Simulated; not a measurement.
**The substitutional impurity Rb_Mg in MgSc2S4 (Fd-3m) at charge −1**

One charge state (−1) of a substitutional impurity in MgSc2S4 (Fd-3m), run in a cell of 56 host atoms with 1 Mg taken out and 1 Rb put in.

Main program and level: unnamed code; plane-wave PAW DFT, PBEsol; relaxation and single points of a defect supercell at fixed charge in a uniform background.

## 1. The starting structure

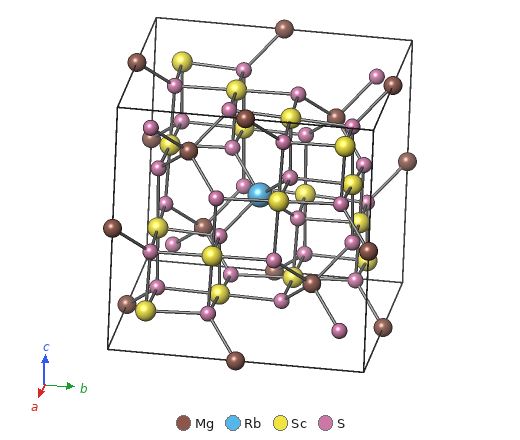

Start, viewed slightly off an axis; magnesium brown, rubidium blue, scandium yellow, sulfur pink. Some periodic images of atoms are drawn too.

The cell holds 56 atoms: 7 Mg, 1 Rb, 16 Sc and 32 S. Its edges and angles: a = 10.581 Å, b = 10.581 Å, c = 10.581 Å, α = 90.0°, β = 90.0°, γ = 90.0°. It derives from MgSc2S4 (space group Fd-3m). Nearest the centre at fractional (0.250, 0.750, 0.750): Rb6 at 0.00 Å, S26 at 2.44 Å, S42 at 2.44 Å, S38 at 2.44 Å, S54 at 2.44 Å, Sc24 at 4.39 Å, Sc13 at 4.39 Å, Sc12 at 4.39 Å. The cell carries charge −1.

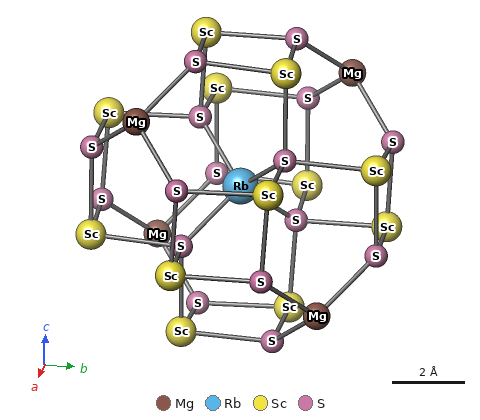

The atoms within 5 Å of the centre.

The host's dielectric constants go in as inputs: 6.61 for the electrons alone, 15.67 with the ions, from a response run on this crystal (DFPT, PBEsol) at that run's own cell.

The cell's shortest repeat is 10.6 Å.

## 2. Relaxation, PBEsol

Random displacements of about 0.05 Å break the site symmetry at the start, so that the relaxation can reach a distorted minimum if there is one. Forces are taken at one point at (¼, ¼, ¼). The cell holds 1 electron more than the neutral one, with a uniform background that keeps it neutral on the whole.

The input, qm1.relax/input.yaml:

```yaml
crystal:
  lattice:
    - [10.58071308, 0.0, 0.0]
    - [0.0, 10.58071308, 0.0]
    - [0.0, 0.0, 10.58071308]
  atoms:
    - { symbol: Mg, position: [0.0, 0.0, 0.0] }
    - { symbol: Mg, position: [0.0, 0.5, 0.5] }
    - { symbol: Mg, position: [0.5, 0.0, 0.5] }
    - { symbol: Mg, position: [0.5, 0.5, 0.0] }
    - { symbol: Mg, position: [0.25, 0.25, 0.25] }
    - { symbol: Rb, position: [0.25, 0.75, 0.75] }
    - { symbol: Mg, position: [0.75, 0.25, 0.75] }
    - { symbol: Mg, position: [0.75, 0.75, 0.25] }
    - { symbol: Sc, position: [0.125, 0.125, 0.625] }
    - { symbol: Sc, position: [0.125, 0.625, 0.125] }
    - { symbol: Sc, position: [0.625, 0.125, 0.125] }
    - { symbol: Sc, position: [0.625, 0.625, 0.625] }
    - { symbol: Sc, position: [0.375, 0.375, 0.625] }
    - { symbol: Sc, position: [0.375, 0.875, 0.125] }
    - { symbol: Sc, position: [0.875, 0.375, 0.125] }
    - { symbol: Sc, position: [0.875, 0.875, 0.625] }
    - { symbol: Sc, position: [0.375, 0.125, 0.875] }
    - { symbol: Sc, position: [0.375, 0.625, 0.375] }
    - { symbol: Sc, position: [0.875, 0.125, 0.375] }
    - { symbol: Sc, position: [0.875, 0.625, 0.875] }
    - { symbol: Sc, position: [0.125, 0.375, 0.875] }
    - { symbol: Sc, position: [0.125, 0.875, 0.375] }
    - { symbol: Sc, position: [0.625, 0.375, 0.375] }
    - { symbol: Sc, position: [0.625, 0.875, 0.875] }
    - { symbol: S, position: [0.38308278, 0.11691722, 0.11691722] }
    - { symbol: S, position: [0.38308278, 0.61691722, 0.61691722] }
    - { symbol: S, position: [0.88308278, 0.11691722, 0.61691722] }
    - { symbol: S, position: [0.88308278, 0.61691722, 0.11691722] }
    - { symbol: S, position: [0.36691722, 0.36691722, 0.86691722] }
    - { symbol: S, position: [0.36691722, 0.86691722, 0.36691722] }
    - { symbol: S, position: [0.86691722, 0.36691722, 0.36691722] }
    - { symbol: S, position: [0.86691722, 0.86691722, 0.86691722] }
    - { symbol: S, position: [0.36691722, 0.13308278, 0.63308278] }
    - { symbol: S, position: [0.36691722, 0.63308278, 0.13308278] }
    - { symbol: S, position: [0.86691722, 0.13308278, 0.13308278] }
    - { symbol: S, position: [0.86691722, 0.63308278, 0.63308278] }
    - { symbol: S, position: [0.11691722, 0.11691722, 0.38308278] }
    - { symbol: S, position: [0.11691722, 0.61691722, 0.88308278] }
    - { symbol: S, position: [0.61691722, 0.11691722, 0.88308278] }
    - { symbol: S, position: [0.61691722, 0.61691722, 0.38308278] }
    - { symbol: S, position: [0.38308278, 0.38308278, 0.38308278] }
    - { symbol: S, position: [0.38308278, 0.88308278, 0.88308278] }
    - { symbol: S, position: [0.88308278, 0.38308278, 0.88308278] }
    - { symbol: S, position: [0.88308278, 0.88308278, 0.38308278] }
    - { symbol: S, position: [0.13308278, 0.36691722, 0.63308278] }
    - { symbol: S, position: [0.13308278, 0.86691722, 0.13308278] }
    - { symbol: S, position: [0.63308278, 0.36691722, 0.13308278] }
    - { symbol: S, position: [0.63308278, 0.86691722, 0.63308278] }
    - { symbol: S, position: [0.13308278, 0.13308278, 0.86691722] }
    - { symbol: S, position: [0.13308278, 0.63308278, 0.36691722] }
    - { symbol: S, position: [0.63308278, 0.13308278, 0.36691722] }
    - { symbol: S, position: [0.63308278, 0.63308278, 0.86691722] }
    - { symbol: S, position: [0.11691722, 0.38308278, 0.11691722] }
    - { symbol: S, position: [0.11691722, 0.88308278, 0.61691722] }
    - { symbol: S, position: [0.61691722, 0.38308278, 0.61691722] }
    - { symbol: S, position: [0.61691722, 0.88308278, 0.11691722] }
  host:
    repeats: [1, 1, 1]
    atoms:
      - { symbol: Mg, position: [0.0, 0.0, 0.0] }
      - { symbol: Mg, position: [0.0, 0.5, 0.5] }
      # ... 54 more atoms of the perfect host
total_charge: -1
basis:
  ecutwfc: 420
  xc_grid: 2
hamiltonian:
  xc: pbesol
kpoints:
  mp_grid: { grid: [1, 1, 1], shift: [0.25, 0.25, 0.25] }
scf:
  occupations: { method: fixed }
  max_iter: 60
output:
  forces: true
  charged_corrections:
    epsilon: 6.61
    static_epsilon: 15.67
    defect_position: [0.25, 0.75, 0.75]
relax:
  f_tol: 0.02
  max_steps: 80
  random_displacement: { amplitude: 0.05, seed: 7691 }
checkpoint:
  write: "../qm1.relax.run"
  compress: false
  write_wavefunctions: true
  write_every: 100000
```

The run is started by

```
$ dft run input.yaml --threads 4 --pin off --max-ram 7536MiB --backend cpu --events-out ev --progress --plain --runs-dir out
```

Numbers of over 12 decimals in the logs are rounded to 6 here.

Log:

```text
[... repeated set-up lines and file paths are left out, and long positions are rounded to six places ...]
Engine: dft, x86_64-unknown-linux-gnu
Pseudopotentials: kind: paw
Pseudopotential: Mg, paw, valence charge 10, recommended cutoff 420 eV (normal), Mg.paw
Pseudopotential: Rb, paw, valence charge 9, recommended cutoff 420 eV (normal), Rb.paw
Pseudopotential: Sc, paw, valence charge 11, recommended cutoff 420 eV (normal), Sc.paw
Pseudopotential: S, paw, valence charge 6, recommended cutoff 420 eV (normal), S.paw
Functional definition: PBEsol
  exchange = pbesol_x
  correlation = pbesol_c
Crystal: 56 atoms, lattice volume = 1184.527 Å³
Basis set: ecut = 420 eV, 23031 PW (Γ), exchange–correlation on 144×144×144 points (8 copies of the dense FFT grid, shifted against one another)
Bands: 280, of which v1, the nominal top of the filled ones, is band 224 counted from 1 (223 counted from 0)
Symmetry: 1 space group operations
k-points: 1
Non-local potential: Mg, projectors of the file, l = 0: 3, l = 1: 2, l = 2: 1
Non-local potential: Rb, projectors of the file, l = 0: 3, l = 1: 2, l = 2: 2
Non-local potential: Sc, projectors of the file, l = 0: 3, l = 1: 2, l = 2: 3, l = 3: 1
Non-local potential: S, projectors of the file, l = 0: 2, l = 1: 2, l = 2: 2
PAW form: soft (Blöchl's): semilocal exchange-correlation on the pseudo side does not see the compensation charge
PAW frozen core: Mg, regenerated for the run's functional, and the local potential with it (the file was generated under x = pbe(κ = 0.804, μ = 0.219515), c = pbe(β = 0.066725))
PAW frozen core: Rb, regenerated for the run's functional, and the local potential with it (the file was generated under x = pbe(κ = 0.804, μ = 0.219515), c = pbe(β = 0.066725))
PAW frozen core: Sc, regenerated for the run's functional, and the local potential with it (the file was generated under x = pbe(κ = 0.804, μ = 0.219515), c = pbe(β = 0.066725))
PAW frozen core: S, regenerated for the run's functional, and the local potential with it (the file was generated under x = pbe(κ = 0.804, μ = 0.219515), c = pbe(β = 0.066725))
PAW one-centre angular grid: Mg, 110 points (default); XC on 64 Gauss nodes
PAW one-centre angular grid: Rb, 110 points (default); XC on 64 Gauss nodes
PAW one-centre angular grid: Sc, 590 points (default); XC on 64 Gauss nodes
PAW one-centre angular grid: S, 110 points (default); XC on 64 Gauss nodes
Initial density: superposition of atomic densities (neutral atoms scaled as one to the charged cell's electrons: chi_scale 0, normalization atom), corrected by the library's trained network
Initial wavefunctions: pseudopotential atomic-orbital guess
Functional: x = pbesol(κ = 0.804, μ = 0.123457), c = pbesol(β = 0.046)
SCF iter   1: F=—  HF=-78789.835007 eV  |F-HF|=—  |Δ(HF+E_count)|=         —  Δρ=6.03e-3  dr2=4.72e-1  ethr=1.77e-3  ⟨swp⟩=5.0  Hψ=892  notcnv=0  defer=53
preconditioner: auto → Resta (q_TF=auto, 2.320 Å⁻¹)  ε∞=6.1  [insulator: Δε(μ)=1.872 eV  Ē_g=7.722 eV  n_scr=250 (ndim 8)  ℏωp=17.5 eV  f_vac=0.022  ε∞_Penn≈6.1]
SCF iter   2: F=—  HF=-78789.696950 eV  |F-HF|=—  |Δ(HF+E_count)|=   1.38e-1  Δρ=2.84e-3  dr2=1.24e-1  ethr=1.05e-4  ⟨swp⟩=3.0  Hψ=524  notcnv=0  defer=53
SCF iter   3: F=—  HF=-78789.663129 eV  |F-HF|=—  |Δ(HF+E_count)|=   3.38e-2  Δρ=6.32e-4  dr2=7.46e-3  ethr=2.77e-5  ⟨swp⟩=2.0  Hψ=363  notcnv=0  defer=54
SCF iter   4: F=—  HF=-78789.663883 eV  |F-HF|=—  |Δ(HF+E_count)|=   7.54e-4  Δρ=2.94e-4  dr2=1.49e-3  ethr=1.67e-6  ⟨swp⟩=2.0  Hψ=462  notcnv=0  defer=54
SCF iter   5: F=—  HF=-78789.664264 eV  |F-HF|=—  |Δ(HF+E_count)|=   3.81e-4  Δρ=8.25e-5  dr2=1.41e-4  ethr=3.31e-7  ⟨swp⟩=3.0  Hψ=433  notcnv=0  defer=54
SCF iter   6: F=—  HF=-78789.664352 eV  |F-HF|=—  |Δ(HF+E_count)|=   8.85e-5  Δρ=3.03e-5  dr2=1.72e-5  ethr=3.14e-8  ⟨swp⟩=2.0  Hψ=454  notcnv=0  defer=54
SCF iter   7: F=-78789.664367 eV  HF=-78789.664368 eV  |F-HF|=7.37e-7  |Δ(HF+E_count)|=   1.61e-5  Δρ=1.36e-5  dr2=3.62e-6  ethr=2.23e-9  ⟨swp⟩=4.0  Hψ=910  notcnv=0
SCF 1 converged in 7 iterations: F = -78789.664367 eV  dr2 = 3.62e-6
  greatest PAW one-centre occupation: 1.000 electrons in one spin orbital (limit 2), on the Mg atom at site 2 (counted from 0), in its partial waves of l = 0
relax step   1: F+E_penalty+E_count = -78789.66436747 eV  Δ(F+E_penalty+E_count) = +0.000e0 eV  max|allowed force component| = 3.027e0 eV/Å  Δτ_max = 0.0000 Å  (7 SCF iters, dr2 threshold 1.00e-5 eV, accepted)
[... the SCF cycles and remarks between the steps are left out from here to the last step ...]
relax step   2: F+E_penalty+E_count = -78792.09452359 eV  Δ(F+E_penalty+E_count) = -2.430e0 eV  max|allowed force component| = 9.875e-1 eV/Å  Δτ_max = 0.1949 Å  (5 SCF iters, dr2 threshold 1.00e-4 eV, accepted)
relax step   3: F+E_penalty+E_count = -78792.75973491 eV  Δ(F+E_penalty+E_count) = -6.652e-1 eV  max|allowed force component| = 1.275e-1 eV/Å  Δτ_max = 0.1770 Å  (6 SCF iters, dr2 threshold 6.10e-5 eV, accepted)
relax step   4: F+E_penalty+E_count = -78792.78266626 eV  Δ(F+E_penalty+E_count) = -2.293e-2 eV  max|allowed force component| = 5.659e-2 eV/Å  Δτ_max = 0.0358 Å  (6 SCF iters, dr2 threshold 1.02e-6 eV, accepted)
relax step   5: F+E_penalty+E_count = -78792.78642455 eV  Δ(F+E_penalty+E_count) = -3.758e-3 eV  max|allowed force component| = 2.425e-2 eV/Å  Δτ_max = 0.0080 Å  (6 SCF iters, accepted)
relax step   6: F+E_penalty+E_count = -78792.78607210 eV  Δ(F+E_penalty+E_count) = +3.524e-4 eV  max|allowed force component| = 6.888e-2 eV/Å  Δτ_max = 0.0323 Å  (7 SCF iters, rejected (line search))
SCF iter   1: F=—  HF=-78792.787031 eV  |F-HF|=—  |Δ(HF+E_count)|=         —  Δρ=4.69e-4  dr2=2.45e-3  ethr=4.45e-6  ⟨swp⟩=5.0  Hψ=520  notcnv=0  defer=53
SCF iter   2: F=—  HF=-78792.786715 eV  |F-HF|=—  |Δ(HF+E_count)|=   3.16e-4  Δρ=2.43e-4  dr2=5.32e-4  ethr=5.47e-7  ⟨swp⟩=2.0  Hψ=398  notcnv=0  defer=53
SCF iter   3: F=—  HF=-78792.786655 eV  |F-HF|=—  |Δ(HF+E_count)|=   5.92e-5  Δρ=4.96e-5  dr2=3.83e-5  ethr=1.19e-7  ⟨swp⟩=2.0  Hψ=362  notcnv=0  defer=50
SCF iter   4: F=—  HF=-78792.787603 eV  |F-HF|=—  |Δ(HF+E_count)|=   9.48e-4  Δρ=1.53e-5  dr2=4.82e-6  ethr=8.56e-9  ⟨swp⟩=2.0  Hψ=386  notcnv=0  defer=50
SCF iter   5: F=—  HF=-78792.787603 eV  |F-HF|=—  |Δ(HF+E_count)|=   1.55e-7  Δρ=5.05e-6  dr2=5.74e-7  ethr=1.08e-9  ⟨swp⟩=2.0  Hψ=362  notcnv=0  defer=50
SCF iter   6: F=-78792.787603 eV  HF=-78792.787603 eV  |F-HF|=3.10e-8  |Δ(HF+E_count)|=   1.81e-7  Δρ=1.73e-6  dr2=6.45e-8  ethr=2.23e-11  ⟨swp⟩=4.0  Hψ=912  notcnv=0
SCF 7 converged in 6 iterations: F = -78792.787603 eV  dr2 = 6.45e-8
relax step   7: F+E_penalty+E_count = -78792.78760343 eV  Δ(F+E_penalty+E_count) = -1.179e-3 eV  max|allowed force component| = 6.566e-3 eV/Å  Δτ_max = 0.0141 Å  (6 SCF iters, accepted)
NSCF: frozen V_eff on 1 k-points
the band table was solved once a step of the walk had ended and its energy, with any forces and stress, was formed, with the checks that follow a solve (1197 applications of the Hamiltonian). They found nothing against the state; [...]
SCF converged after 6 iterations
Free energy (F): -78792.787603 eV
Harris-Foulkes:  -78792.787603 eV  (|F-HF|=3.10e-8)
Internal energy: -78792.787603 eV  (E = F + TS)
E sigma→0 (E₀):  -78792.787603 eV
Fermi energy:    5.984256 eV
--- Per-component energies (eV) ---
  E_band       = -5466.515026
  E_kinetic    = 8395.632141
  E_local      = -32527.993311  (includes V_loc(G=0)·N_el)
  E_nonlocal   = 3060.201655
  E_hartree    = 11572.527818
  E_xc         = -5116.417002
  E_vxc        = -5324.062710  (∫ρ·V_xc dr)
  E_paw        = -38130.692809  (= ΣΔE_a)
  E_vpaw       = -2215.352169  (= ΣTr[D̂ρ^β])
  E_aug_tail   = 0.000181  (compensation charges beyond the density's cutoff)
  E_ewald      = -26050.628762
  E_core_change = 4.582485  (= ΣΔE_core)
  E_smearing   = -0.000000  (= −TS)
  E_closure    = -0.000000  (closes the sum)
  E_deformation_potential = -13.701959  (in the stress; not in F)
  Σ components = -78792.787603   (vs F -78792.787603, Δ=0.00e0)
--- Forces (eV/Å), atoms counted from 1 ---
  atom   1  Mg     0.00031535    -0.00285585    -0.00236846
  atom   2  Mg     0.00202635     0.00160069     0.00107033
  [... 3 atoms left out ...]
  atom   6  Rb    -0.00005082    -0.00074123     0.00036573
  [... 5 atoms left out ...]
  atom  12  Sc    -0.00124803    -0.00200530     0.00013442
  atom  13  Sc     0.00118344    -0.00144438    -0.00074335
  atom  14  Sc    -0.00500825     0.00014189    -0.00153203
  [... 3 atoms left out ...]
  atom  18  Sc     0.00537961    -0.00272640    -0.00282963
  [... 2 atoms left out ...]
  atom  21  Sc     0.00035935     0.00361441    -0.00359233
  [... 4 atoms left out ...]
  atom  26  S     -0.00228276    -0.00262829    -0.00051645
  [... 11 atoms left out ...]
  atom  38  S     -0.00190429    -0.00156867     0.00157970
  [... 3 atoms left out ...]
  atom  42  S      0.00271570     0.00062829     0.00136141
  [... 11 atoms left out ...]
  atom  54  S     -0.00415494     0.00050984    -0.00007314
  [... 2 atoms left out ...]
  max |Σ_I F_I| component: 5.58e-6 eV/Å
--- Charged-cell corrections in eV (Makov–Payne, q = -1.000 e, ε = 15.670) ---
  F (periodic)     = -78792.787603  (uncorrected; the corrections below are reported, never added to it)
  E_corr1          = +0.123209  (monopole, q²α_M/2εL)
  F Makov-Payne    = -78792.664394  (F + E_corr1; no measured alignment; for a localised charge, not one spread in a band: unchecked)
  no potential alignment in this run, which stands beside a crystal: run the host's input off dft write-host-input, and read the two finished runs by dft place-levels (neither reads a slab, a wire or a sheet, whose cell leaves a vacuum)
--- Band table (eV) ---
  k-point 0: bands = ["-68.3850", "-68.3796", "-68.3793", "-68.3793", [... 272 left out ...] "10.1690", "10.2404", "10.2711", "10.2714"]
--- Relaxed structure (7 steps of the walk, 6 accepted, 0 SCFs on fresh bases) ---
  F+E_penalty+E_count = -78792.78760343 eV   max|allowed force component| = 6.566e-3 eV/Å
  atoms:
    - { symbol: Mg, position: [0.000604, -0.000561, -0.000460] }
    - { symbol: Mg, position: [0.000613, 0.500219, 0.500325] }
    [... 3 atoms left out ...]
    - { symbol: Rb, position: [0.248332, 0.748346, 0.748570] }
    [... 5 atoms left out ...]
    - { symbol: Sc, position: [0.632134, 0.620563, 0.620606] }
    - { symbol: Sc, position: [0.379863, 0.369636, 0.621277] }
    - { symbol: Sc, position: [0.378636, 0.878015, 0.129981] }
    [... 3 atoms left out ...]
    - { symbol: Sc, position: [0.379787, 0.621179, 0.369753] }
    [... 2 atoms left out ...]
    - { symbol: Sc, position: [0.121411, 0.369181, 0.879843] }
    [... 4 atoms left out ...]
    - { symbol: S, position: [0.403167, 0.598420, 0.598500] }
    [... 11 atoms left out ...]
    - { symbol: S, position: [0.098515, 0.597949, 0.902934] }
    [... 3 atoms left out ...]
    - { symbol: S, position: [0.401358, 0.900808, 0.900994] }
    [... 11 atoms left out ...]
    - { symbol: S, position: [0.098722, 0.902848, 0.598085] }
    [... 2 atoms left out ...]
```

Wall time 68 s (4 threads of Intel Xeon 6975P-C (Granite Rapids), shared host); peak memory 2.1 GiB.

The steps of the relaxation:

| step | energy less that of the first step (eV) | largest force component (eV/Å) |
| --- | --- | --- |
| 1 | 0.0000 | 3.0271 |
| 2 | -2.4302 | 0.9875 |
| 3 | -3.0954 | 0.1275 |
| 4 | -3.1183 | 0.0566 |
| 5 | -3.1221 | 0.0243 |
| 6 | -3.1217 | 0.0689 |
| 7 | -3.1232 | 0.0066 |

Relaxation step 6 was tried and not accepted.

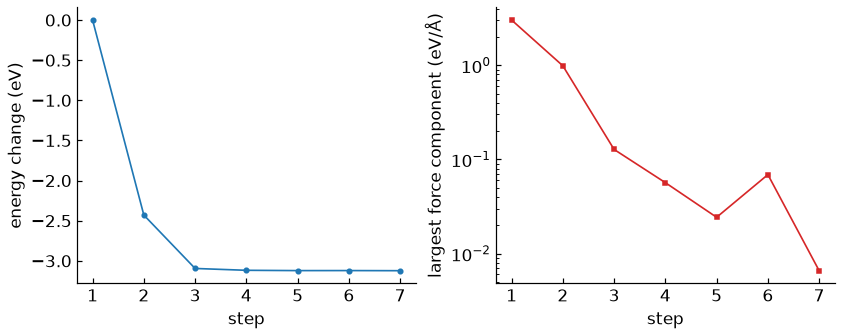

Energy and largest force along the relaxation.

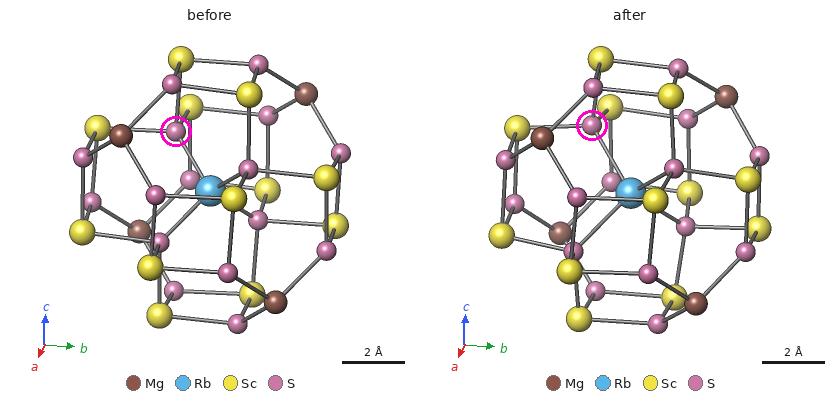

Before and after: the atoms that start within 5 Å of the centre. S38, which moves most, is ringed if it is among them.

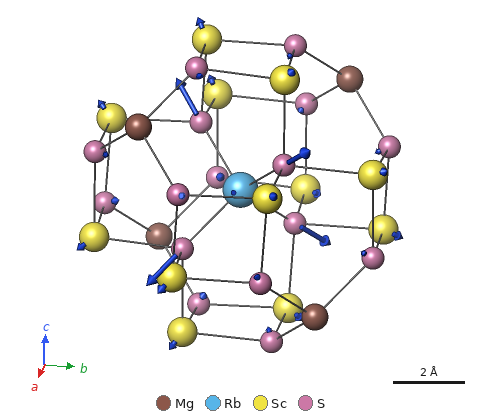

Displacements in the relaxation from the typed sites near the centre, exaggerated, the mean shift taken out; the longest in the cell stands for 0.35 Å.

The atoms that moved most (Å, from the sites as typed, ahead of the random displacement, the mean shift of all atoms taken out):

| atom | dx | dy | dz | length |
| --- | --- | --- | --- | --- |
| S38 | -0.196 | -0.198 | 0.211 | 0.350 |
| S54 | -0.194 | 0.211 | -0.198 | 0.349 |
| S26 | 0.211 | -0.193 | -0.194 | 0.346 |
| S42 | 0.192 | 0.190 | 0.190 | 0.330 |
| Sc9 | -0.045 | 0.074 | -0.047 | 0.099 |
| Sc12 | 0.074 | -0.045 | -0.046 | 0.098 |
| Sc10 | -0.045 | -0.046 | 0.073 | 0.097 |
| Sc22 | -0.040 | 0.052 | -0.059 | 0.088 |

The largest force component ends at 0.0066 eV/Å, within the tolerance of 0.02 eV/Å. The energy fell by 3.12 eV, counted from the randomly displaced start.

Neighbours of Rb6 at the end:

```csv
atom,distance (Å)
S38,2.777
S54,2.777
S26,2.779
S42,2.797
S36,4.322
S45,4.324
S50,4.325
S32,4.356
S29,4.363
S30,4.363
S49,4.378
S46,4.378
S34,4.384
S52,4.385
S33,4.385
S48,4.387
```

(Part 1 of 2 ends here.)

[Logs are printed without paths, hosts, clocks, repeated set-up lines and the standing remarks that a program may print on its own settings, such as how far it seeks lower states.]

[Hosts, paths, dates, database ids (printed as entryN), source tags and the programs' standing remarks are cut or masked in the printed files.]

[A defect's name tells the site on which it was built; relaxed atoms can leave that site.]

[For some hosts the program warned that the k-mesh of the response run may be too coarse for force constants and the static dielectric constant; such warnings are not shown here.]
